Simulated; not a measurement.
# F_O in Al2O3 (R-3c), charge +1

How does the lattice of Al2O3 (R-3c) respond to F_O at charge +1, and which states lie at the filling edge? The model is a cell of 80 host atoms with 1 O taken out and 1 F put in.

Calculated with an electronic-structure code; plane-wave PAW DFT, PBEsol; relaxation and single points of a defect supercell at fixed charge in a uniform background.

## (1) Starting point

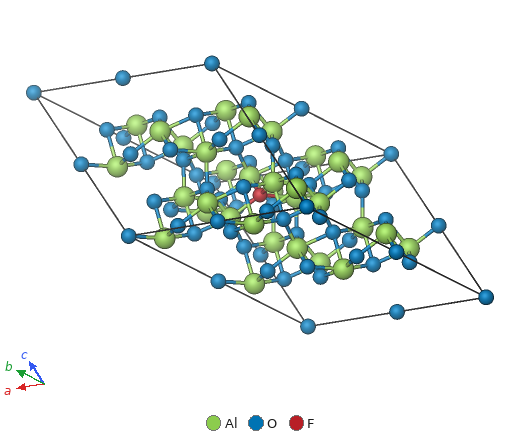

The cell as given, from a free direction (aluminium green, oxygen blue, fluorine red). Bonds to atoms that aren't drawn are left out. Some periodic images of atoms are drawn too.

The cell holds 80 atoms: 32 Al, 47 O and 1 F. Its edges and angles: a = 10.280 Å, b = 10.280 Å, c = 10.280 Å, α = 55.3°, β = 55.3°, γ = 55.3°. It derives from Al2O3 (space group R-3c). Nearest the centre at fractional (0.625, 0.278, 0.472): F49 at 0.00 Å, Al2 at 1.86 Å, Al41 at 1.86 Å, Al53 at 1.97 Å, Al54 at 1.97 Å, O16 at 2.53 Å, O80 at 2.53 Å, O18 at 2.62 Å. The cell carries charge +1.

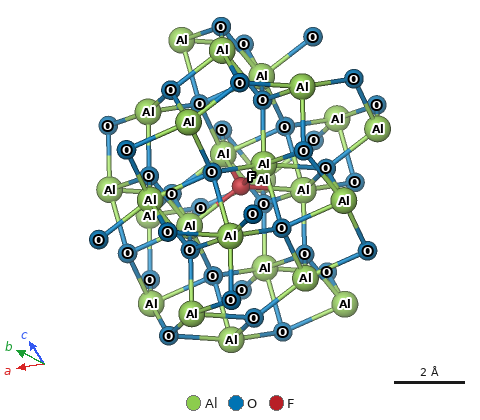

The atoms within 5 Å of the centre.

As a file:

```xyz
80
Lattice="4.7739 2.7562 8.6765 -4.7739 2.7562 8.6765 0.0000 -5.5124 8.6765" Properties=species:S:1:pos:R:3 pbc="T T T"
Al    0.0000    0.0000    8.4326
Al    0.0000    0.0000   11.0896
Al    0.0000    0.0000    1.9252
Al    0.0000    0.0000    4.5822
O     0.9268   -1.3781    5.4228
O     1.6569    0.1136    7.5920
O    -1.6569   -0.1136    5.4228
O     0.7301    1.4917    5.4228
O    -0.7301   -1.4917    7.5920
O    -0.9268    1.3781    7.5920
Al    0.0000   -2.7562   12.7708
Al    0.0000   -2.7562   15.4279
Al    0.0000   -2.7562    6.2634
Al    0.0000   -2.7562    8.9205
O     0.9268   -4.1343    9.7611
O     1.6569   -2.6426   11.9302
O    -1.6569   -2.8698    9.7611
O     0.7301   -1.2645    9.7611
O    -0.7301   -4.2479   11.9302
O    -0.9268   -1.3781   11.9302
Al   -2.3869    1.3781   12.7708
Al   -2.3869    1.3781   15.4279
Al   -2.3869    1.3781    6.2634
Al   -2.3869    1.3781    8.9205
O    -1.4601    0.0000    9.7611
O    -0.7301    1.4917   11.9302
O    -4.0438    1.2645    9.7611
O    -1.6569    2.8698    9.7611
O    -3.1170   -0.1136   11.9302
O    -3.3137    2.7562   11.9302
Al   -2.3869   -1.3781   17.1091
Al   -2.3869   -1.3781   19.7662
Al   -2.3869   -1.3781   10.6017
Al   -2.3869   -1.3781   13.2588
O    -1.4601   -2.7562   14.0994
O    -0.7301   -1.2645   16.2685
O    -4.0438   -1.4917   14.0994
O    -1.6569    0.1136   14.0994
O    -3.1170   -2.8698   16.2685
O    -3.3137    0.0000   16.2685
Al    2.3869    1.3781   12.7708
Al    2.3869    1.3781   15.4279
Al    2.3869    1.3781    6.2634
Al    2.3869    1.3781    8.9205
O     3.3137    0.0000    9.7611
O     4.0438    1.4917   11.9302
O     0.7301    1.2645    9.7611
O     3.1170    2.8698    9.7611
F     1.6569   -0.1136   11.9302
O     1.4601    2.7562   11.9302
Al    2.3869   -1.3781   17.1091
Al    2.3869   -1.3781   19.7662
Al    2.3869   -1.3781   10.6017
Al    2.3869   -1.3781   13.2588
O     3.3137   -2.7562   14.0994
O     4.0438   -1.2645   16.2685
O     0.7301   -1.4917   14.0994
O     3.1170    0.1136   14.0994
O     1.6569   -2.8698   16.2685
O     1.4601    0.0000   16.2685
Al    0.0000    2.7562   17.1091
Al    0.0000    2.7562   19.7662
Al    0.0000    2.7562   10.6017
Al    0.0000    2.7562   13.2588
O     0.9268    1.3781   14.0994
O     1.6569    2.8698   16.2685
O    -1.6569    2.6426   14.0994
O     0.7301    4.2479   14.0994
O    -0.7301    1.2645   16.2685
O    -0.9268    4.1343   16.2685
Al    0.0000    0.0000   21.4474
Al    0.0000    0.0000   24.1045
Al    0.0000    0.0000   14.9400
Al    0.0000    0.0000   17.5970
O     0.9268   -1.3781   18.4376
O     1.6569    0.1136   20.6068
O    -1.6569   -0.1136   18.4376
O     0.7301    1.4917   18.4376
O    -0.7301   -1.4917   20.6068
O    -0.9268    1.3781   20.6068
```

Known beforehand: the electronic dielectric constant, (3.30, 3.30, 3.26), and the static one, (9.72, 9.72, 11.81), computed on the host (DFPT, PBEsol).

The cell's shortest repeat is 9.5 Å.

## (2) Relaxation, PBEsol

The atoms start from small random displacements, which break the site symmetry. Forces are taken at one point at (¼, ¼, ¼). The cell holds 1 electron fewer than the neutral one, with a uniform background that keeps it neutral on the whole.

The input, qp1.relax/input.yaml:

```yaml
crystal:
  lattice:
    - [2.38693371, 1.37809682, 4.33826903]
    - [-2.38693371, 1.37809682, 4.33826903]
    - [0.0, -2.75619364, 4.33826903]
  atoms:
    - { symbol: Al, position: [0.64792089, 0.64792089, 0.64792089] }
    - { symbol: Al, position: [0.85207911, 0.85207911, 0.85207911] }
    - { symbol: Al, position: [0.14792089, 0.14792089, 0.14792089] }
    - { symbol: Al, position: [0.35207911, 0.35207911, 0.35207911] }
    - { symbol: O, position: [0.44414023, 0.05585977, 0.75] }
    - { symbol: O, position: [0.94414023, 0.25, 0.55585977] }
    - { symbol: O, position: [0.05585977, 0.75, 0.44414023] }
    - { symbol: O, position: [0.75, 0.44414023, 0.05585977] }
    - { symbol: O, position: [0.25, 0.55585977, 0.94414023] }
    - { symbol: O, position: [0.55585977, 0.94414023, 0.25] }
  supercell: [2, 2, 2]
  defects: [{ substitution: { at: 48, symbol: F } }]
total_charge: 1
basis:
  ecutwfc: 420
  xc_grid: 2
hamiltonian:
  xc: pbesol
kpoints:
  mp_grid: { grid: [1, 1, 1], shift: [0.25, 0.25, 0.25] }
scf:
  occupations: { method: fixed }
  max_iter: 60
output:
  forces: true
  charged_corrections: { epsilon: [3.3, 3.3, 3.26], static_epsilon: [9.72, 9.72, 11.81] }
relax:
  f_tol: 0.01
  max_steps: 80
  random_displacement: { seed: 927 }
checkpoint:
  write: "../qp1.relax.run"
  compress: false
  write_wavefunctions: true
  write_every: 100000
```

Started as:

```bash
$ dft run input.yaml --threads 2 --pin off --max-ram 3768MiB --backend cpu --events-out ev --progress --plain --runs-dir out
```

Numbers of over 12 decimals in the logs are rounded to 6 here.

The program printed:

```text
[... repeated set-up lines and file paths are left out, and long positions are rounded to six places ...]
Engine: dft, aarch64-unknown-linux-gnu
Pseudopotentials: kind: paw
Pseudopotential: Al, paw, valence charge 3, recommended cutoff 420 eV (normal), Al.paw
Pseudopotential: O, paw, valence charge 6, recommended cutoff 420 eV (normal), O.paw
Pseudopotential: F, paw, valence charge 7, recommended cutoff 420 eV (normal), F.paw
Functional definition: PBEsol
  exchange = pbesol_x
  correlation = pbesol_c
Crystal: 80 atoms, lattice volume = 684.980 Å³
Basis set: ecut = 420 eV, 13367 PW (Γ), exchange–correlation on 144×144×144 points (8 copies of the dense FFT grid, shifted against one another)
Bands: 272, of which v1, the nominal top of the filled ones, is band 192 counted from 1 (191 counted from 0)
Symmetry: 1 space group operations
k-points: 1
Non-local potential: Al, projectors of the file, l = 0: 2, l = 1: 2, l = 2: 1
Non-local potential: O, projectors of the file, l = 0: 2, l = 1: 2, l = 2: 1
Non-local potential: F, projectors of the file, l = 0: 2, l = 1: 2, l = 2: 1
PAW form: soft (Blöchl's): semilocal exchange-correlation on the pseudo side does not see the compensation charge
PAW frozen core: Al, regenerated for the run's functional, and the local potential with it (the file was generated under x = pbe(κ = 0.804, μ = 0.219515), c = pbe(β = 0.066725))
PAW frozen core: O, regenerated for the run's functional, and the local potential with it (the file was generated under x = pbe(κ = 0.804, μ = 0.219515), c = pbe(β = 0.066725))
PAW frozen core: F, regenerated for the run's functional, and the local potential with it (the file was generated under x = pbe(κ = 0.804, μ = 0.219515), c = pbe(β = 0.066725))
PAW one-centre angular grid: Al, 110 points (default); XC on 64 Gauss nodes
PAW one-centre angular grid: O, 110 points (default); XC on 64 Gauss nodes
PAW one-centre angular grid: F, 110 points (default); XC on 64 Gauss nodes
Initial density: superposition of atomic densities (neutral atoms scaled as one to the charged cell's electrons: chi_scale 0, normalization atom), corrected by the library's trained network
Initial wavefunctions: pseudopotential atomic-orbital guess
Functional: x = pbesol(κ = 0.804, μ = 0.123457), c = pbesol(β = 0.046)
SCF iter   1: F=—  HF=-44074.724394 eV  |F-HF|=—  |Δ(HF+E_count)|=         —  Δρ=1.00e-2  dr2=5.41e-1  ethr=1.77e-3  ⟨swp⟩=6.0  Hψ=865  notcnv=0  defer=78
preconditioner: auto → Resta (q_TF=auto, 2.477 Å⁻¹)  ε∞=3.6  [insulator: Δε(μ)=5.262 eV  Ē_g=17.373 eV  n_scr=174 (ndim 8)  ℏωp=27.8 eV  f_vac=0.000  ε∞_Penn≈3.6]
SCF iter   2: F=—  HF=-44074.580877 eV  |F-HF|=—  |Δ(HF+E_count)|=   1.44e-1  Δρ=1.57e-3  dr2=2.18e-2  ethr=1.41e-4  ⟨swp⟩=2.0  Hψ=422  notcnv=0  defer=78
SCF iter   3: F=—  HF=-44074.578593 eV  |F-HF|=—  |Δ(HF+E_count)|=   2.28e-3  Δρ=8.48e-4  dr2=6.44e-3  ethr=5.68e-6  ⟨swp⟩=3.0  Hψ=342  notcnv=0  defer=78
SCF iter   4: F=—  HF=-44074.577663 eV  |F-HF|=—  |Δ(HF+E_count)|=   9.30e-4  Δρ=2.76e-4  dr2=3.87e-4  ethr=1.68e-6  ⟨swp⟩=2.0  Hψ=390  notcnv=0  defer=78
SCF iter   5: F=—  HF=-44074.578083 eV  |F-HF|=—  |Δ(HF+E_count)|=   4.20e-4  Δρ=1.01e-4  dr2=4.80e-5  ethr=1.01e-7  ⟨swp⟩=2.0  Hψ=464  notcnv=0  defer=78
SCF iter   6: F=—  HF=-44074.578076 eV  |F-HF|=—  |Δ(HF+E_count)|=   6.83e-6  Δρ=2.33e-5  dr2=2.50e-6  ethr=1.25e-8  ⟨swp⟩=2.0  Hψ=388  notcnv=0  defer=78
SCF iter   7: F=-44074.578076 eV  HF=-44074.578076 eV  |F-HF|=3.88e-7  |Δ(HF+E_count)|=   1.37e-7  Δρ=1.07e-5  dr2=5.28e-7  ethr=6.51e-10  ⟨swp⟩=4.0  Hψ=663  notcnv=0
SCF 1 converged in 7 iterations: F = -44074.578076 eV  dr2 = 5.28e-7
  greatest PAW one-centre occupation: 0.930 electrons in one spin orbital (limit 2), on the F atom at site 48 (counted from 0), in its partial waves of l = 0
relax step   1: F+E_penalty+E_count = -44074.57807601 eV  Δ(F+E_penalty+E_count) = +0.000e0 eV  max|allowed force component| = 3.918e0 eV/Å  Δτ_max = 0.0000 Å  (7 SCF iters, dr2 threshold 2.50e-6 eV, accepted)
[... the SCF cycles and remarks between the steps are left out from here to the last step ...]
relax step   2: F+E_penalty+E_count = -44077.87652344 eV  Δ(F+E_penalty+E_count) = -3.298e0 eV  max|allowed force component| = 2.255e0 eV/Å  Δτ_max = 0.0696 Å  (6 SCF iters, dr2 threshold 1.00e-4 eV, accepted)
relax step   3: F+E_penalty+E_count = -44079.80527175 eV  Δ(F+E_penalty+E_count) = -1.929e0 eV  max|allowed force component| = 2.335e-1 eV/Å  Δτ_max = 0.1349 Å  (6 SCF iters, dr2 threshold 1.00e-4 eV, accepted)
relax step   4: F+E_penalty+E_count = -44079.81577830 eV  Δ(F+E_penalty+E_count) = -1.051e-2 eV  max|allowed force component| = 2.176e-2 eV/Å  Δτ_max = 0.0351 Å  (5 SCF iters, dr2 threshold 3.41e-6 eV, accepted)
SCF iter   1: F=—  HF=-44079.815465 eV  |F-HF|=—  |Δ(HF+E_count)|=         —  Δρ=1.21e-4  dr2=1.02e-4  ethr=1.93e-7  ⟨swp⟩=4.0  Hψ=532  notcnv=0  defer=78
SCF iter   2: F=—  HF=-44079.815435 eV  |F-HF|=—  |Δ(HF+E_count)|=   3.04e-5  Δρ=6.21e-5  dr2=2.69e-5  ethr=2.67e-8  ⟨swp⟩=2.0  Hψ=424  notcnv=0  defer=77
SCF iter   3: F=—  HF=-44079.815967 eV  |F-HF|=—  |Δ(HF+E_count)|=   5.32e-4  Δρ=2.50e-5  dr2=3.13e-6  ethr=7.00e-9  ⟨swp⟩=2.0  Hψ=340  notcnv=0  defer=76
SCF iter   4: F=—  HF=-44079.815966 eV  |F-HF|=—  |Δ(HF+E_count)|=   8.01e-7  Δρ=5.34e-6  dr2=1.49e-7  ethr=8.14e-10  ⟨swp⟩=3.0  Hψ=382  notcnv=0  defer=76
SCF iter   5: F=-44079.815966 eV  HF=-44079.815966 eV  |F-HF|=6.82e-9  |Δ(HF+E_count)|=   1.79e-8  Δρ=1.51e-6  dr2=1.11e-8  ethr=2.60e-11  ⟨swp⟩=4.0  Hψ=681  notcnv=0
SCF 5 converged in 5 iterations: F = -44079.815966 eV  dr2 = 1.11e-8
relax step   5: F+E_penalty+E_count = -44079.81596633 eV  Δ(F+E_penalty+E_count) = -1.880e-4 eV  max|allowed force component| = 2.479e-3 eV/Å  Δτ_max = 0.0020 Å  (5 SCF iters, accepted)
NSCF: frozen V_eff on 1 k-points
the band table was solved once a step of the walk had ended and its energy, with any forces and stress, was formed, with the checks that follow a solve (1414 applications of the Hamiltonian). They found nothing against the state; [...]
SCF converged after 5 iterations
Free energy (F): -44079.815966 eV
Harris-Foulkes:  -44079.815966 eV  (|F-HF|=6.82e-9)
Internal energy: -44079.815966 eV  (E = F + TS)
E sigma→0 (E₀):  -44079.815966 eV
Fermi energy:    7.489832 eV
--- Per-component energies (eV) ---
  E_band       = 435.671190
  E_kinetic    = 9441.344413
  E_local      = -16060.959998  (includes V_loc(G=0)·N_el)
  E_nonlocal   = 2635.182922
  E_hartree    = 5924.377477
  E_xc         = -4842.103572
  E_vxc        = -5535.356314  (∫ρ·V_xc dr)
  E_paw        = -21934.514916  (= ΣΔE_a)
  E_vpaw       = -1893.418331  (= ΣTr[D̂ρ^β])
  E_aug_tail   = 0.120689  (compensation charges beyond the density's cutoff)
  E_ewald      = -19245.576406
  E_core_change = 2.313423  (= ΣΔE_core)
  E_smearing   = -0.000000  (= −TS)
  E_closure    = 0.000000  (closes the sum)
  E_deformation_potential = 18.568048  (in the stress; not in F)
  Σ components = -44079.815966   (vs F -44079.815966, Δ=0.00e0)
--- Forces (eV/Å), atoms counted from 1 ---
  atom   1  Al    -0.00034459    -0.00005178     0.00009788
  atom   2  Al     0.00212478    -0.00013273     0.00187797
  [... 13 atoms left out ...]
  atom  16  O     -0.00066617    -0.00053792     0.00013974
  [... 1 atom left out ...]
  atom  18  O     -0.00008066     0.00014373    -0.00084580
  [... 22 atoms left out ...]
  atom  41  Al    -0.00150467    -0.00247897    -0.00197390
  [... 7 atoms left out ...]
  atom  49  F     -0.00094299     0.00065688     0.00044748
  [... 3 atoms left out ...]
  atom  53  Al    -0.00049623    -0.00087675     0.00094463
  atom  54  Al     0.00101005    -0.00038628    -0.00028088
  [... 2 atoms left out ...]
  atom  57  O     -0.00032106     0.00123152    -0.00044416
  atom  58  O      0.00004249     0.00035305     0.00049057
  [... 21 atoms left out ...]
  atom  80  O      0.00083666     0.00045003    -0.00008420
  max |Σ_I F_I| component: 1.96e-5 eV/Å
--- Charged-cell corrections in eV (Makov–Payne, q = +1.000 e, ε = [9.720, 9.720, 11.810]) ---
  F (periodic)     = -44079.815966  (uncorrected; the corrections below are reported, never added to it)
  E_corr1          = +0.227441  (monopole, q²α_M/2ε̄L, of the cell on which ε is isotropic)
  F Makov-Payne    = -44079.588525  (F + E_corr1; no measured alignment; for a localised charge, not one spread in a band: unchecked)
  no potential alignment in this run, which stands beside a crystal: run the host's input off dft write-host-input, and read the two finished runs by dft place-levels (neither reads a slab, a wire or a sheet, whose cell leaves a vacuum)
--- Band table (eV) ---
  k-point 0: bands = ["-16.4564", "-11.4602", "-10.9582", "-10.5749", [... 264 left out ...] "20.4785", "20.5416", "20.5855", "20.6845"]
--- Relaxed structure (5 steps of the walk, 5 accepted, 0 SCFs on fresh bases) ---
  F+E_penalty+E_count = -44079.81596633 eV   max|allowed force component| = 2.479e-3 eV/Å
  atoms:
    - { symbol: Al, position: [0.321956, 0.322325, 0.322683] }
    - { symbol: Al, position: [0.410775, 0.435400, 0.421686] }
    [... 13 atoms left out ...]
    - { symbol: O, position: [0.475082, 0.126488, 0.771643] }
    [... 1 atom left out ...]
    - { symbol: O, position: [0.376603, 0.222560, 0.528036] }
    [... 22 atoms left out ...]
    - { symbol: Al, position: [0.837411, 0.328503, 0.314785] }
    [... 7 atoms left out ...]
    - { symbol: F, position: [0.624097, 0.289969, 0.460203] }
    [... 3 atoms left out ...]
    - { symbol: Al, position: [0.568996, 0.061704, 0.581580] }
    - { symbol: Al, position: [0.679183, 0.168608, 0.688479] }
    [... 2 atoms left out ...]
    - { symbol: O, position: [0.529807, 0.372395, 0.718508] }
    - { symbol: O, position: [0.871575, 0.222155, 0.527631] }
    [... 21 atoms left out ...]
    - { symbol: O, position: [0.773095, 0.978542, 0.623704] }
```

Wall time 68 s (2 threads of Arm Neoverse V2, shared host); peak memory 1.4 GiB; 2.2 min of CPU time.

Relaxation path:

| step | energy less that of the first step (eV) | largest force component (eV/Å) |
| --- | --- | --- |
| 1 | 0.0000 | 3.9178 |
| 2 | -3.2984 | 2.2550 |
| 3 | -5.2272 | 0.2335 |
| 4 | -5.2377 | 0.0218 |
| 5 | -5.2379 | 0.0025 |

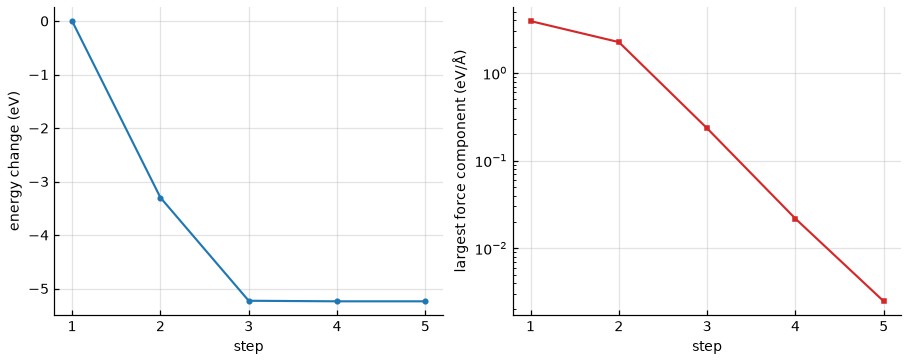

Energy and largest force along the relaxation.

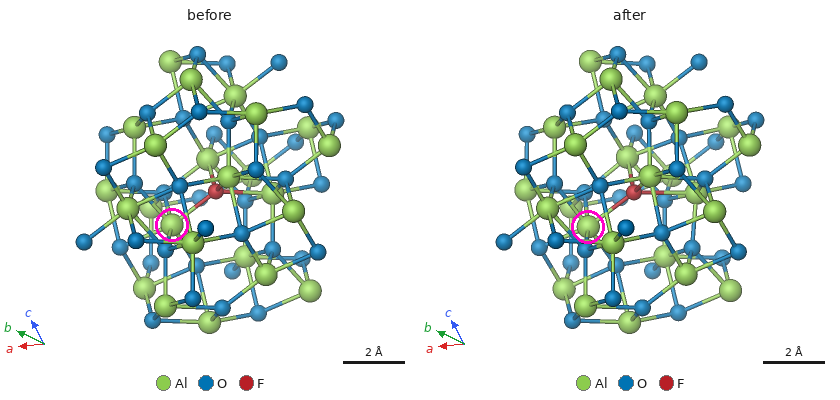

Before and after: the atoms that start within 5 Å of the centre. Al41, which moves most, is ringed if it is among them.

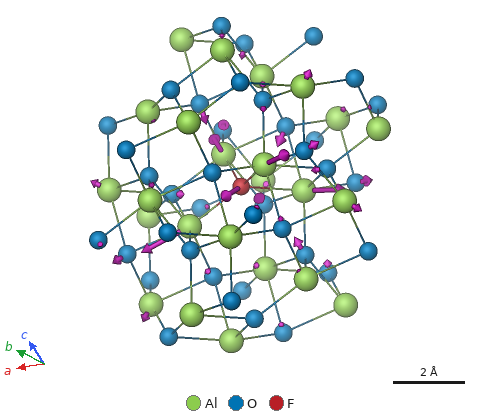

Displacements in the relaxation from the typed sites near the centre, exaggerated, the mean shift taken out; the longest in the cell stands for 0.14 Å.

The atoms that moved most (Å, from the sites as typed, ahead of the random displacement, the mean shift of all atoms taken out):

```
atom      dx      dy      dz  length
Al41   0.045   0.107   0.083   0.143
 Al2  -0.115   0.015  -0.083   0.143
 F49  -0.059   0.103   0.000   0.119
Al53   0.037  -0.082  -0.077   0.119
Al54   0.053  -0.073   0.077   0.119
 O16   0.010   0.054  -0.009   0.056
 O80  -0.052   0.019   0.009   0.056
 O77   0.021  -0.039  -0.019   0.049
```

The largest force component ends at 0.0025 eV/Å, within the tolerance of 0.01 eV/Å. The energy fell by 5.24 eV, counted from the randomly displaced start.

Neighbours of F49 at the end:

```
atom  distance (Å)
Al41         1.946
 Al2         1.946
Al53         2.182
Al54         2.182
 O80         2.579
 O16         2.579
 O18         2.622
 O58         2.622
 O47         2.653
 O65         2.653
```

[end of part 1 of 2]

[Logs are printed without paths, hosts, clocks, repeated set-up lines and the standing remarks that a program may print on its own settings, such as how far it seeks lower states.]

[Hosts, paths, dates, database ids (printed as entryN), source tags and the programs' standing remarks are cut or masked in the printed files.]

[A defect's name tells the site on which it was built; relaxed atoms can leave that site.]

[For some hosts the program warned that the k-mesh of the response run may be too coarse for force constants and the static dielectric constant; such warnings are not shown here.]
